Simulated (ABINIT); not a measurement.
## BeTe (F-43m): changed settings of a GW run in ABINIT

What do changed inputs do to GW on BeTe (F-43m)?

Program: ABINIT 10.8.3. Level of theory: PBE and many-body steps on it, plane waves. Results are calculated unless marked as measured.

### Step 1. Starting point

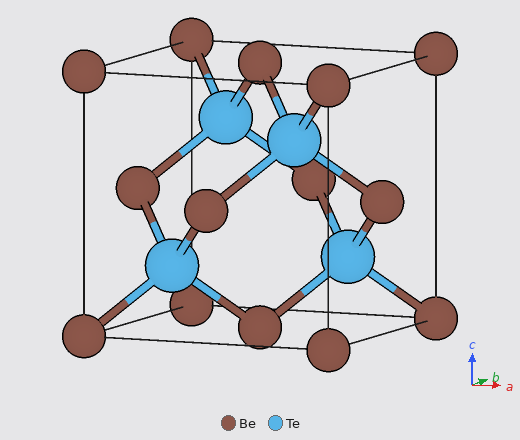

The cell as given, slightly off an axis (beryllium brown, tellurium blue). This picture shows the conventional cell, with its axes. Bonds to atoms that aren't drawn are left out. Some periodic images of atoms are drawn too.

The cell and positions are those that the Materials Project relaxed with its own functionals (PBE, PBE+U or r2SCAN), kept fixed. Spin-orbit coupling is left out unless a step names it.

### Step 2. Screening, 4×4×4 mesh, 94 bands, screening to 163.3 eV

This step: ABINIT 10.8.3; RPA screening on PBE, plane waves, norm-conserving pseudopotentials.

The RPA dielectric matrix is built and inverted for each q.

Input file run.abi:

```
acell 3*1.0 Angstrom
rprim 
  -0.000000000000 2.831458787600 2.831458787600
  2.831458787600 0.000000000000 2.831458787600
  2.831458787600 2.831458787600 0.000000000000
ntypat 2
znucl 4 52
natom 2
typat 1 2
xred 
  0.000000000000 0.000000000000 0.000000000000
  0.750000000000 0.750000000000 0.750000000000
pp_dirpath "pseudos"
pseudos "Be.upf, Te.upf"
ecut 38
ngkpt 4 4 4
nshiftk 1
shiftk 0 0 0
kptopt 1
chksymbreak 0
istwfk *1
occopt 1
irdwfk 1
optdriver 3
nband 94
ecuteps 6
inclvkb 2
awtr 1
symchi 1
indata_prefix "in"
outdata_prefix "out"
tmpdata_prefix "tmp"
```

On the command line:

```bash
$ OMP_NUM_THREADS=1 mpirun -n 8 abinit run.abi > log
```

Output:

```text
.Version 10.8.3 of ABINIT. v10.8.2 released Aug 2026.

 Symmetries : space group F-4 3 m (#216); Bravais cF (face-center cubic)
[... echo of the input left out ...]
== DATASET  1 ==================================================================
-   mpi_nproc: 8, omp_nthreads: 1 (-1 if OMP is not activated)

--- !DatasetInfo
iteration_state: {dtset: 1, }
dimensions: {natom: 2, nkpt: 8, mband: 94, nsppol: 1, nspinor: 1, nspden: 1, mpw: 3479, }
cutoff_energies: {ecut:  38.0, pawecutdg:  -1.0, }
electrons: {nelect:   2.00000000E+01, charge:   0.00000000E+00, occopt:   1.00000000E+00, tsmear:   1.00000000E-02, }

 SCREENING: Calculation of the susceptibility and dielectric matrices

 Based on a program developped by R.W. Godby, V. Olevano, G. Onida, and L. Reining.
 Incorporated in ABINIT by V. Olevano, G.-M. Rignanese, and M. Torrent.
.Using double precision arithmetic ; gwpc =  8

[... cell and pseudopotentials left out ...]
--------------------------------------------------------------------------------

 ==== K-mesh for the wavefunctions ====
 Number of points in the irreducible wedge :     8
[... list of points left out ...]
 Together with 24 symmetry operations and time-reversal symmetry
 yields    64 points in the full Brillouin Zone.

 ==== Q-mesh for the screening function ====
 Number of points in the irreducible wedge :     8
[... list of points left out ...]
 Together with 24 symmetry operations and time-reversal symmetry
 yields    64 points in the full Brillouin Zone.

 setmesh: FFT mesh size selected  =    30x   30x   30
          total number of points  =        27000

 vcoul_init : cutoff-mode = AUXILIARY_FUNCTION
 q-points for optical limit:   1
     1)      0.000010    0.000020    0.000030

- screening: taking advantage of time-reversal symmetry
- Maximum band index for partially occupied states nbvw = 10
- Remaining bands to be divided among processors   nbcw = 84
- Number of bands treated by each node ~10

 Number of electrons calculated from density =   20.0000; Expected =   20.0000
 average of density, n =  0.065279
 r_s =    1.5407
 omega_plasma =   24.6457 [eV]

 calculating chi0 at frequencies [eV] :
  1    0.000000E+00    0.000000E+00
  2    0.000000E+00    2.464574E+01

--------------------------------------------------------------------------------
  q-point number  1        q = ( 0.000000, 0.000000, 0.000000) [r.l.u.]
--------------------------------------------------------------------------------
[... chi0 elements left out ...]
 For q-point:  0.000010 0.000020 0.000030
  dielectric constant =   8.9742
  dielectric constant without local fields =  10.2548

  Average fulfillment of the sum rule on Im[epsilon] for q-point    1 :     77.73  [%]
[... wings left out ...]
  q-point number  2        q = ( 0.250000, 0.000000, 0.000000) [r.l.u.]
--------------------------------------------------------------------------------
[... chi0 elements left out ...]
  Average fulfillment of the sum rule on Im[epsilon] for q-point    2 :     97.80  [%]

 [... 6 further q-points ...]
```

Elapsed: 9.7 s, on 8 MPI ranks of Arm Neoverse V2, shared host; peak memory 1.3 GiB.

This step gave:

```
ε∞ with local fields, on this mesh, along the program's q direction : 8.974
the same without local fields                                       : 10.25
plasma frequency                                                    : 24.65 eV
plane waves in the screening matrix                                 : 181
```

Local fields lower ε∞ by 12 %. On a Γ-centred mesh this coarse the value itself is usually too large, while a short band sum pulls it down.

### Step 3. Base

The self-energy is evaluated for the states that the input lists, and the levels follow from it, in one-shot runs by the linearised quasiparticle equation.

This step: G0W0 on PBE, plane waves, norm-conserving pseudopotentials.

run.abi, as its differences from that of step 2:

```diff
@@ -23,8 +23,17 @@
 irdwfk 1
-optdriver 3
+optdriver 4
 nband 94
+gwcalctyp 0
+ecutsigx 38
+symsigma 1
+nkptgw 2
+kptgw 
+  0.0000000000 0.0000000000 0.0000000000
+  0.5000000000 0.5000000000 0.0000000000
+bdgw 
+  8 13
+  9 12
 ecuteps 6
-inclvkb 2
-awtr 1
-symchi 1
+irdscr 1
+ppmodel 1
 indata_prefix "in"
```

Output:

```text
.Version 10.8.3 of ABINIT. v10.8.2 released Aug 2026.

 Symmetries : space group F-4 3 m (#216); Bravais cF (face-center cubic)
[... echo of the input left out ...]
== DATASET  1 ==================================================================
-   mpi_nproc: 8, omp_nthreads: 1 (-1 if OMP is not activated)

--- !DatasetInfo
iteration_state: {dtset: 1, }
dimensions: {natom: 2, nkpt: 8, mband: 94, nsppol: 1, nspinor: 1, nspden: 1, mpw: 3479, }
cutoff_energies: {ecut:  38.0, pawecutdg:  -1.0, }
electrons: {nelect:   2.00000000E+01, charge:   0.00000000E+00, occopt:   1.00000000E+00, tsmear:   1.00000000E-02, }

 SIGMA: Calculation of the GW corrections

 Based on a program developped by R.W. Godby, V. Olevano, G. Onida, and L. Reining.
 Incorporated in ABINIT by V. Olevano, G.-M. Rignanese, and M. Torrent.
.Using double precision arithmetic ; gwpc =  8

[... cell and pseudopotentials left out ...]
--------------------------------------------------------------------------------

 ==== K-mesh for the wavefunctions ====
 Number of points in the irreducible wedge :     8
[... list of points left out ...]
 Together with 24 symmetry operations and time-reversal symmetry
 yields    64 points in the full Brillouin Zone.

 ==== Q-mesh for screening function ====
 Number of points in the irreducible wedge :     8
[... list of points left out ...]
 Together with 24 symmetry operations and time-reversal symmetry
 yields    64 points in the full Brillouin Zone.

 vcoul_init : cutoff-mode = AUXILIARY_FUNCTION
 q-points for optical limit:   1
     1)      0.000010    0.000020    0.000030
 setmesh: FFT mesh size selected  =    45x   45x   45
          total number of points  =        91125

 Number of electrons calculated from density =   20.0000; Expected =   20.0000
 average of density, n =  0.065279
 r_s =    1.5407
 omega_plasma =   24.6457 [eV]

 === KS Band Gaps ===
  >>>> For spin  1
   Minimum direct gap =   3.6577 [eV], located at k-point      :   0.0000  0.0000  0.0000
   Fundamental gap    =   2.0277 [eV], Top of valence bands at :   0.0000  0.0000  0.0000
                                       Bottom of conduction at :   0.5000  0.5000  0.0000
 SIGMA fundamental parameters:
 PLASMON POLE MODEL  1
 number of plane-waves for SigmaX                 3479
 number of plane-waves for SigmaC and W            181
 number of plane-waves for wavefunctions          3479
 number of bands                                    94
 number of independent spin polarizations            1
 number of spinorial components                      1
 number of k-points in IBZ                           8
 number of q-points in IBZ                           8
 number of symmetry operations                      24
 number of k-points in BZ                           64
 number of q-points in BZ                           64
 number of frequencies for dSigma/dE                 9
 frequency step for dSigma/dE [eV]                0.25
 number of omega for Sigma on real axis              0
 max omega for Sigma on real axis  [eV]           0.00
 zcut for avoiding poles [eV]                     0.10

 EPSILON^-1 parameters (SCR file):
 dimension of the eps^-1 matrix on file            181
 dimension of the eps^-1 matrix used               181
 number of plane-waves for wavefunctions          3479
 number of bands                                    94
 number of q-points in IBZ                           8
 number of frequencies                               2
 number of real frequencies                          1
 number of imag frequencies                          1

 matrix elements of self-energy operator (all in [eV])

 Perturbative Calculation

--- !SelfEnergy_ee
iteration_state: {dtset: 1, }
kpoint     : [   0.000,    0.000,    0.000, ]
spin       : 1
KS_gap     :    3.658
QP_gap     :    5.255
Delta_QP_KS:    1.597
data: !SigmaeeData |
     Band     E0 <VxcDFT>   SigX SigC(E0)      Z dSigC/dE  Sig(E)    E-E0       E
        8   3.976 -12.500 -15.274   1.349   0.801  -0.248 -13.641  -1.141   2.835
        9   3.976 -12.500 -15.274   1.349   0.801  -0.248 -13.641  -1.141   2.835
       10   3.976 -12.500 -15.274   1.349   0.801  -0.248 -13.641  -1.141   2.835
       11   7.634 -10.184  -5.535  -4.079   0.801  -0.249  -9.728   0.455   8.089
       12   7.634 -10.184  -5.535  -4.079   0.801  -0.249  -9.728   0.455   8.089
       13   7.634 -10.184  -5.535  -4.079   0.801  -0.249  -9.728   0.455   8.089

--- !SelfEnergy_ee
iteration_state: {dtset: 1, }
kpoint     : [   0.500,    0.500,    0.000, ]
spin       : 1
KS_gap     :    4.602
QP_gap     :    5.926
Delta_QP_KS:    1.324
data: !SigmaeeData |
     Band     E0 <VxcDFT>   SigX SigC(E0)      Z dSigC/dE  Sig(E)    E-E0       E
        9   1.402 -11.287 -14.730   1.961   0.786  -0.273 -12.451  -1.164   0.238
       10   1.402 -11.287 -14.730   1.961   0.786  -0.273 -12.451  -1.164   0.238
       11   6.004  -8.738  -4.785  -3.756   0.814  -0.228  -8.577   0.160   6.164
       12   6.690  -9.543  -5.374  -3.784   0.809  -0.237  -9.232   0.311   7.001

== END DATASET(S) ==============================================================
================================================================================

 -outvars: echo values of variables after computation  --------
           etotal      0.0000000000E+00
            nband          94
             nkpt           8
          spgroup         216
 [... the other variables as echoed above ...]

 Calculation completed.
```

Wall time 3.9 s (8 MPI ranks); peak memory 1.2 GiB.

This step gave:

```
G0W0 gap on the points computed              : 3.329 eV
starting gap on the mesh                     : 2.028 eV
k of the valence top                         : 0, 0, 0
k of the conduction bottom                   : 0.5, 0.5, 0
Z at the valence top                         : 0.801
Z at the conduction bottom                   : 0.814
least direct G0W0 gap on the computed points : 5.254 eV
```

The gap on the mesh goes from 2.03 eV to 3.33 eV, a correction of +1.30 eV.

### Step 4. Scissors in G

run.abi, as its differences from that of step 3:

```diff
@@ -38,2 +38,3 @@
 ppmodel 1
+mbpt_sciss 0.5 eV
 indata_prefix "in"
```

Output:

```text
.Version 10.8.3 of ABINIT. v10.8.2 released Aug 2026.

 Symmetries : space group F-4 3 m (#216); Bravais cF (face-center cubic)
[... echo of the input left out ...]
== DATASET  1 ==================================================================
-   mpi_nproc: 8, omp_nthreads: 1 (-1 if OMP is not activated)

--- !DatasetInfo
iteration_state: {dtset: 1, }
dimensions: {natom: 2, nkpt: 8, mband: 94, nsppol: 1, nspinor: 1, nspden: 1, mpw: 3479, }
cutoff_energies: {ecut:  38.0, pawecutdg:  -1.0, }
electrons: {nelect:   2.00000000E+01, charge:   0.00000000E+00, occopt:   1.00000000E+00, tsmear:   1.00000000E-02, }

 SIGMA: Calculation of the GW corrections

 Based on a program developped by R.W. Godby, V. Olevano, G. Onida, and L. Reining.
 Incorporated in ABINIT by V. Olevano, G.-M. Rignanese, and M. Torrent.
.Using double precision arithmetic ; gwpc =  8

[... cell and pseudopotentials left out ...]
--------------------------------------------------------------------------------

 ==== K-mesh for the wavefunctions ====
 Number of points in the irreducible wedge :     8
[... list of points left out ...]
 Together with 24 symmetry operations and time-reversal symmetry
 yields    64 points in the full Brillouin Zone.

 ==== Q-mesh for screening function ====
 Number of points in the irreducible wedge :     8
[... list of points left out ...]
 Together with 24 symmetry operations and time-reversal symmetry
 yields    64 points in the full Brillouin Zone.

 vcoul_init : cutoff-mode = AUXILIARY_FUNCTION
 q-points for optical limit:   1
     1)      0.000010    0.000020    0.000030
 setmesh: FFT mesh size selected  =    45x   45x   45
          total number of points  =        91125

 Number of electrons calculated from density =   20.0000; Expected =   20.0000
[...]
max omega for Sigma on real axis  [eV]           0.00
 zcut for avoiding poles [eV]                     0.10
 scissor energy [eV]                              0.50

 EPSILON^-1 parameters (SCR file):
 dimension of the eps^-1 matrix on file            181
 dimension of the eps^-1 matrix used               181
 number of plane-waves for wavefunctions          3479
 number of bands                                    94
 number of q-points in IBZ                           8
 number of frequencies                               2
 number of real frequencies                          1
 number of imag frequencies                          1

 matrix elements of self-energy operator (all in [eV])

 Perturbative Calculation

--- !SelfEnergy_ee
iteration_state: {dtset: 1, }
kpoint     : [   0.000,    0.000,    0.000, ]
spin       : 1
KS_gap     :    3.658
QP_gap     :    5.315
Delta_QP_KS:    1.658
data: !SigmaeeData |
     Band     E0 <VxcDFT>   SigX SigC(E0)      Z dSigC/dE  Sig(E)    E-E0       E
        8   3.976 -12.500 -15.274   1.382   0.802  -0.246 -13.616  -1.116   2.860
        9   3.976 -12.500 -15.274   1.382   0.802  -0.246 -13.616  -1.116   2.860
       10   3.976 -12.500 -15.274   1.382   0.802  -0.246 -13.616  -1.116   2.860
[...]
--- !SelfEnergy_ee
iteration_state: {dtset: 1, }
kpoint     : [   0.500,    0.500,    0.000, ]
spin       : 1
KS_gap     :    4.602
QP_gap     :    5.985
Delta_QP_KS:    1.383
data: !SigmaeeData |
     Band     E0 <VxcDFT>   SigX SigC(E0)      Z dSigC/dE  Sig(E)    E-E0       E
[...]
11   6.004  -8.738  -4.785  -3.772   0.815  -0.227  -8.498   0.240   6.244
       12   6.690  -9.543  -5.374  -3.802   0.809  -0.236  -9.151   0.392   7.083

== END DATASET(S) ==============================================================
================================================================================

 -outvars: echo values of variables after computation  --------
           etotal      0.0000000000E+00
            nband          94
             nkpt           8
          spgroup         216
 [... the other variables as echoed above ...]

 Calculation completed.
```

It took 3.9 s on 8 MPI ranks; peak memory 1.2 GiB.

Numbers from this step:

- G0W0 gap on the points computed: 3.384 eV
- starting gap on the mesh: 2.028 eV
- k of the valence top: 0, 0, 0
- k of the conduction bottom: 0.5, 0.5, 0
- Z at the valence top: 0.802
- Z at the conduction bottom: 0.815
- least direct G0W0 gap on the computed points: 5.315 eV

### Step 5. Broadening of the poles

run.abi, as its differences from that of step 4:

```diff
@@ -38,3 +38,3 @@
 ppmodel 1
-mbpt_sciss 0.5 eV
+zcut 0.5 eV
 indata_prefix "in"
```

Output:

```text
.Version 10.8.3 of ABINIT. v10.8.2 released Aug 2026.

 Symmetries : space group F-4 3 m (#216); Bravais cF (face-center cubic)
[... echo of the input left out ...]
== DATASET  1 ==================================================================
-   mpi_nproc: 8, omp_nthreads: 1 (-1 if OMP is not activated)

--- !DatasetInfo
iteration_state: {dtset: 1, }
dimensions: {natom: 2, nkpt: 8, mband: 94, nsppol: 1, nspinor: 1, nspden: 1, mpw: 3479, }
cutoff_energies: {ecut:  38.0, pawecutdg:  -1.0, }
[...]
Band     E0 <VxcDFT>   SigX SigC(E0)      Z dSigC/dE  Sig(E)    E-E0       E
[...]
11   6.004  -8.738  -4.785  -3.756   0.814  -0.228  -8.577   0.160   6.164
       12   6.690  -9.543  -5.374  -3.784   0.809  -0.237  -9.232   0.311   7.001

== END DATASET(S) ==============================================================
================================================================================

 -outvars: echo values of variables after computation  --------
           etotal      0.0000000000E+00
            nband          94
             nkpt           8
          spgroup         216
 [... the other variables as echoed above ...]

 Calculation completed.
```

Elapsed: 4 s, on 8 MPI ranks; peak memory 1.2 GiB.

This step gave:

```
G0W0 gap on the points computed              : 3.329 eV
starting gap on the mesh                     : 2.028 eV
k of the valence top                         : 0, 0, 0
k of the conduction bottom                   : 0.5, 0.5, 0
least direct G0W0 gap on the computed points : 5.253 eV
```

Against G0W0 in ABINIT (4×4×4 mesh, 94 bands, screening to 163.3 eV, Godby-Needs plasmon pole), the gap moves by +0.000 eV.

(Continued in part 2 of 2.)

[Paths, hosts, dates, memory and timing lines, banners, echoed tables and standing remarks are left out of the program output.]

[Logs are printed without paths, hosts, clocks, repeated set-up lines and the standing remarks that a program may print on its own settings, such as how far it seeks lower states.]

[Runs of the session that timed out or met a known fault of the program may be left out.]

[Hosts, paths, dates, database ids (printed as entryN), source tags and the programs' standing remarks are cut or masked in the printed files.]

[G0W0 gaps are taken among the corrected bands and points alone; a level outside them can change the order at an edge.]

[Where the unnamed code stands beside ABINIT at settings called matched, ABINIT's density can come from a denser mesh and the files from another edition; pairs whose starting gaps differed by over 0.03 eV were left out, so agreement reads better than it is.]
